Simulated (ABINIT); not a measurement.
## Quasiparticle gap of CsI (Pm-3m) in ABINIT

How does a plane-wave GW calculation on CsI (Pm-3m) run from the first input to the gap?

Program: ABINIT 10.8.3. Level of theory: PBE and many-body steps on it, plane waves. Results are calculated unless marked as measured.

## 1. Starting point

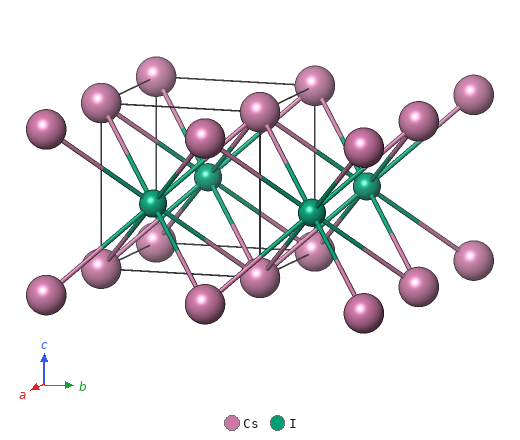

The cell as given, slightly off an axis (caesium pink, iodine teal). 2×2×1 cells are drawn. Some periodic images of atoms are drawn too.

The cell and positions come from the Crystallography Open Database and are kept as given unless a step says otherwise.

## 2. Ground state

This step: ABINIT 10.8.3; DFT, PBE with spin-orbit coupling, plane waves, norm-conserving pseudopotentials.

The ground-state density comes first.

Contents of run.abi:

```
acell 3*1.0 Angstrom
rprim 
  4.566700000000 0.000000000000 0.000000000000
  0.000000000000 4.566700000000 0.000000000000
  0.000000000000 0.000000000000 4.566700000000
ntypat 2
znucl 55 53
natom 2
typat 1 2
xred 
  0.000000000000 0.000000000000 0.000000000000
  0.500000000000 0.500000000000 0.500000000000
pp_dirpath "pseudos"
pseudos "Cs.upf, I.upf"
ecut 31
nspinor 2
ngkpt 4 4 4
nshiftk 1
shiftk 0 0 0
kptopt 1
chksymbreak 0
nband 26
occopt 1
tolvrs 1e-10
nstep 60
prtwf 0
optforces 0
optstress 0
indata_prefix "in"
outdata_prefix "out"
tmpdata_prefix "tmp"
```

On the command line:

```console
> OMP_NUM_THREADS=1 mpirun -n 8 abinit run.abi > log
```

Numbers of over 12 decimals in the logs are rounded to 6 here.

Output:

```text
.Version 10.8.3 of ABINIT. v10.8.2 released Aug 2026.

 Symmetries : space group Pm -3 m (#221); Bravais cP (primitive cubic)
================================================================================
 Values of the parameters that define the memory need of the present run
     intxc =       0    ionmov =       0      iscf =       7    lmnmax =      24
     lnmax =      24     mgfft =      45  mpssoang =       7    mqgrid =    3001
     natom =       2  nloc_mem =       1    nspden =       1   nspinor =       2
    nsppol =       1      nsym =      48    n1xccc =    2501    ntypat =       2
    occopt =       1   xclevel =       2
-    mband =          26        mffmem =           1         mkmem =           2
       mpw =        5400          nfft =       91125          nkpt =          10
================================================================================
  Rough estimation (10% accuracy) of disk space for files :
================================================================================

--------------------------------------------------------------------------------
------------- Echo of variables that govern the present computation ------------
--------------------------------------------------------------------------------
 -outvars: echo values of preprocessed input variables --------
            acell      1.8897261259E+00  1.8897261259E+00  1.8897261259E+00 Bohr

      chksymbreak           0
             ecut      3.10000000E+01 Hartree
-          fftalg         312

              ixc     -101130
              kpt      0.00000000E+00  0.00000000E+00  0.00000000E+00
                       2.50000000E-01  0.00000000E+00  0.00000000E+00
                       5.00000000E-01  0.00000000E+00  0.00000000E+00
                       2.50000000E-01  2.50000000E-01  0.00000000E+00
                       5.00000000E-01  2.50000000E-01  0.00000000E+00
                       5.00000000E-01  5.00000000E-01  0.00000000E+00
                       2.50000000E-01  2.50000000E-01  2.50000000E-01
                       5.00000000E-01  2.50000000E-01  2.50000000E-01
                       5.00000000E-01  5.00000000E-01  2.50000000E-01
                       5.00000000E-01  5.00000000E-01  5.00000000E-01
         kptrlatt        4    0    0      0    4    0      0    0    4
          kptrlen      3.45192492E+01
P           mkmem           2
            natom           2
            nband          26
            ngfft          45      45      45
             nkpt          10
          nspinor           2
            nstep          60
             nsym          48
           ntypat           2
              occ      1.000000  1.000000  1.000000  1.000000  1.000000  1.000000
                       1.000000  1.000000  1.000000  1.000000  1.000000  1.000000
                       1.000000  1.000000  1.000000  1.000000  0.000000  0.000000
                       0.000000  0.000000  0.000000  0.000000  0.000000  0.000000
                       0.000000  0.000000
        optforces           0
        optstress           0
            prtwf           0
            rprim      4.5667000000E+00  0.0000000000E+00  0.0000000000E+00
                       0.0000000000E+00  4.5667000000E+00  0.0000000000E+00
[...]
spgroup         221

           tolvrs      1.00000000E-10

             xred      0.0000000000E+00  0.0000000000E+00  0.0000000000E+00
[...]
znucl       55.00000   53.00000

================================================================================

 chkinp: Checking input parameters for consistency.

================================================================================
== DATASET  1 ==================================================================
-   mpi_nproc: 8, omp_nthreads: 1 (-1 if OMP is not activated)
-    --> not optimal distribution: autoparal keyword recommended in input file <--

--- !DatasetInfo
iteration_state: {dtset: 1, }
dimensions: {natom: 2, nkpt: 10, mband: 26, nsppol: 1, nspinor: 2, nspden: 1, mpw: 5400, }
cutoff_energies: {ecut:  31.0, pawecutdg:  -1.0, }
electrons: {nelect:   1.60000000E+01, charge:   0.00000000E+00, occopt:   1.00000000E+00, tsmear:   1.00000000E-02, }

 Real(R)+Recip(G) space primitive vectors, cartesian coordinates (Bohr,Bohr^-1):
 R(1)=  8.6298123  0.0000000  0.0000000  G(1)=  0.1158774  0.0000000  0.0000000
 R(2)=  0.0000000  8.6298123  0.0000000  G(2)=  0.0000000  0.1158774  0.0000000
 R(3)=  0.0000000  0.0000000  8.6298123  G(3)=  0.0000000  0.0000000  0.1158774
 Unit cell volume ucvol=  6.4269371E+02 bohr^3
 Angles (23,13,12)=  9.00000000E+01  9.00000000E+01  9.00000000E+01 degrees

 getcut: wavevector=  0.0000  0.0000  0.0000  ngfft=  45  45  45
         ecut(hartree)=     31.000   => boxcut(ratio)=   2.03425

--- Pseudopotential description ------------------------------------------------
- Cs Generated using ONCVPSP code by D. R. Hamann
- 55.00000   9.00000  180418                  znucl, zion, pspdat
12 -101130 3 -1 2414                          pspcod,pspxc,lmax,lloc,mmax
     nproj     2     4     4     2
     spin-orbit psp
        nprojso     4     4     4
  pspatm : epsatm=   22.81320947
         --- l  ekb(1:nproj) -->
[...]
1    6.245935    0.791463    0.024011    0.000130
             2    3.752012    0.910315    0.004014    0.000066
[...]
spin-orbit 1   -0.603740    0.408837    0.110243   -0.002269
  spin-orbit 2    0.149627   -0.067521    0.022360   -0.001784
  spin-orbit 3    0.009363    0.004775   -0.000201   -0.000044
 pspatm: atomic psp has been read  and splines computed

- I Generated using ONCVPSP code by D. R. Hamann
- 53.00000   7.00000  180423                  znucl, zion, pspdat
12 -101130 2 -1 1210                          pspcod,pspxc,lmax,lloc,mmax
     nproj     2     4     4     0
     spin-orbit psp
        nprojso     4     4     0
  pspatm : epsatm=   19.15675463
         --- l  ekb(1:nproj) -->
             0    0.912828    5.952026
             1    3.997763    0.747877    0.008227    0.000022
             2    4.180861    0.714097    0.003511    0.000039
  spin-orbit 1   -0.419626    0.211238    0.050102   -0.000483
  spin-orbit 2    0.305294   -0.042129    0.013865   -0.001013
 pspatm: atomic psp has been read  and splines computed

   6.71519426E+02                                ecore*ucvol(ha*bohr**3)
--------------------------------------------------------------------------------

_setup2: Arith. and geom. avg. npw (full set) are    5296.047    5296.008

================================================================================

--- !BeginCycle
iteration_state: {dtset: 1, }
solver: {iscf: 7, nstep: 60, nline: 4, wfoptalg: 0, }
tolerances: {tolvrs: 1.00E-10, }

     iter   Etot(hartree)      deltaE(h)  residm     vres2
 ETOT  1  -36.433633896292    -3.643E+01 1.685E-02 7.846E+01
 ETOT  2  -36.450190780827    -1.656E-02 7.721E-03 2.770E+00
 ETOT  3  -36.450335250166    -1.445E-04 1.122E-03 2.978E-01
 ETOT  4  -36.450350953241    -1.570E-05 1.322E-03 9.016E-03
 ETOT  5  -36.450351595671    -6.424E-07 7.130E-04 2.394E-04
 ETOT  6  -36.450351633905    -3.823E-08 6.063E-04 5.354E-06
 ETOT  7  -36.450351637311    -3.406E-09 2.059E-04 3.159E-07
 ETOT  8  -36.450351637721    -4.102E-10 1.499E-04 3.388E-08
 ETOT  9  -36.450351637765    -4.420E-11 8.036E-05 1.827E-09
 ETOT 10  -36.450351637772    -6.779E-12 1.207E-04 5.795E-10
 ETOT 11  -36.450351637773    -1.258E-12 4.910E-05 1.794E-11

 At SCF step   11       vres2   =  1.79E-11 < tolvrs=  1.00E-10 =>converged.

--- !ResultsGS
iteration_state: {dtset: 1, }
comment   : Summary of ground state results
lattice_vectors:
- [  8.6298123,   0.0000000,   0.0000000, ]
- [  0.0000000,   8.6298123,   0.0000000, ]
- [  0.0000000,   0.0000000,   8.6298123, ]
lattice_lengths: [   8.62981,    8.62981,    8.62981, ]
lattice_angles: [ 90.000,  90.000,  90.000, ] # degrees, (23, 13, 12)
lattice_volume:   6.4269371E+02
convergence: {deltae: -1.258E-12, res2:  1.794E-11, residm:  4.910E-05, diffor:  0.000E+00, }
etotal    :  -3.64503516E+01
entropy   :   0.00000000E+00
fermie    :   5.97776209E-02
cartesian_stress_tensor: null
pressure_GPa: null
xred      :
- [  0.0000E+00,   0.0000E+00,   0.0000E+00, Cs]
- [  5.0000E-01,   5.0000E-01,   5.0000E-01,  I]
cartesian_forces: null
force_length_stats: {min: null, max: null, mean: null, }

 Integrated electronic density in atomic spheres:
 ------------------------------------------------
 Atom  Sphere_radius  Integrated_density
    1        2.00000          4.46341860
    2        2.00000          2.89677651
================================================================================

 ----iterations are completed or convergence reached----

 Mean square residual over all n,k,spin=   94.384E-08; max=  49.099E-06
 reduced coordinates (array xred) for    2 atoms
       0.000000000000      0.000000000000      0.000000000000
       0.500000000000      0.500000000000      0.500000000000
 rms dE/dt=  0.0000E+00; max dE/dt=  0.0000E+00; dE/dt below (all hartree)
    1       0.000000000000      0.000000000000      0.000000000000
    2       0.000000000000      0.000000000000      0.000000000000

 cartesian coordinates (angstrom) at end:
    1      0.000000     0.000000     0.000000
    2      2.283350     2.283350     2.283350
 length scales=  1.889726125908  1.889726125908  1.889726125908 bohr
              =  1.000000000000  1.000000000000  1.000000000000 angstroms
 prteigrs : about to open file out_EIG
 Fermi (or HOMO) energy (hartree) =   0.05978   Average Vxc (hartree)=  -0.28728
 Eigenvalues (hartree) for nkpt=  10  k points:
 kpt#   1, nband= 26, wtk=  0.01563, kpt=  0.0000  0.0000  0.0000 (reduced coord)
  -0.69703   -0.69703   -0.34006   -0.34006   -0.25095   -0.25095   -0.19076   -0.19076
  -0.19076   -0.19076    0.02092    0.02092    0.05978    0.05978    0.05978    0.05978
   0.19348    0.19348    0.20466    0.20466    0.20466    0.20466    0.33585    0.33585
   0.33593    0.33622
 prteigrs : prtvol=0 or 1, do not print more k-points.

--- !EnergyTerms
iteration_state     : {dtset: 1, }
comment             : Components of total free energy in Hartree
kinetic             :  8.35943605375244E+00
hartree             :  4.04851254497384E+00
xc                  : -1.09203331572100E+01
Ewald energy        : -2.72249608835930E+01
psp_core            :  1.04485140497060E+00
local_psp           : -1.69507626282303E+01
non_local_psp       :  5.19290502756299E+00
total_energy        : -3.64503516377734E+01
total_energy_eV     : -9.91864597217278E+02
band_energy         : -3.20411375352929E+00

== END DATASET(S) ==============================================================
================================================================================

 -outvars: echo values of variables after computation  --------
           etotal     -3.6450351638E+01
            nband          26
             nkpt          10
          spgroup         221
 [... the other variables as echoed above ...]

 Calculation completed.
```

Wall time 20 s (8 MPI ranks of AMD EPYC 9B45 (Zen 5), shared host); peak memory 0.74 GiB; 2.6 min of CPU time.

This step gave:

```
total energy               : -991.8646 eV
gap                        : 3.638 eV
k of the valence top       : 0, 0, 0
k of the conduction bottom : 0, 0, 0
least direct gap           : 3.638 eV
```

The gap is direct, at Γ.

[end of part 1 of 3]

[Paths, hosts, dates, memory and timing lines, banners, echoed tables and standing remarks are left out of the program output.]

[Logs are printed without paths, hosts, clocks, repeated set-up lines and the standing remarks that a program may print on its own settings, such as how far it seeks lower states.]

[Runs of the session that timed out or met a known fault of the program may be left out.]

[Hosts, paths, dates, database ids (printed as entryN), source tags and the programs' standing remarks are cut or masked in the printed files.]

[G0W0 gaps are taken among the corrected bands and points alone; a level outside them can change the order at an edge.]

[Where the unnamed code stands beside ABINIT at settings called matched, ABINIT's density can come from a denser mesh and the files from another edition; pairs whose starting gaps differed by over 0.03 eV were left out, so agreement reads better than it is.]
